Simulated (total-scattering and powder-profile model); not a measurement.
# Distances between atoms in RhSb₃: the function G(r)

RhSb₃ (space group Im3̄, No. 204); a = 9.232 Å. The reduced pair distribution function G(r) below was computed from this structure for neutrons, with data up to Q = 40 Å⁻¹.

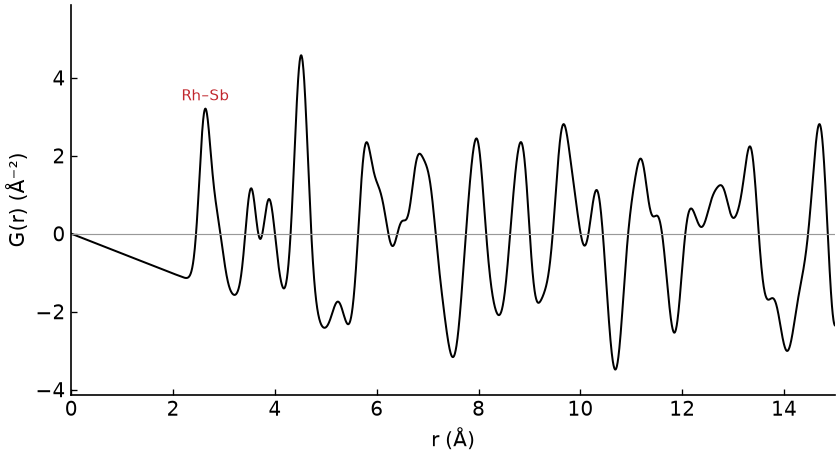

Rh–Sb pairs make the first peak, at 2.63 Å. In the structure Rh has six Sb neighbours at 2.62 Å. Sb–Sb pairs at 2.80 to 2.92 Å lie under the same peak or beside it. Next come Sb–Sb pairs at 3.53 Å. Below the first distance there are no pairs, so G(r) falls along −4πρ₀r, here with ρ₀ = 0.041 atoms/Å³.

| pair | distance (Å) | neighbours per first atom |
| --- | --- | --- |
| Rh–Sb | 2.62 | 6 |
| Sb–Sb | 2.80 to 2.92 | 2 |
| Sb–Sb | 3.53 | 4 |
| Sb–Sb | 3.88 | 4 |
| Sb–Sb | 4.04 | 1 |
| Rh–Sb | 4.45 to 4.51 | 12 |
| Sb–Sb | 4.54 | 4 |
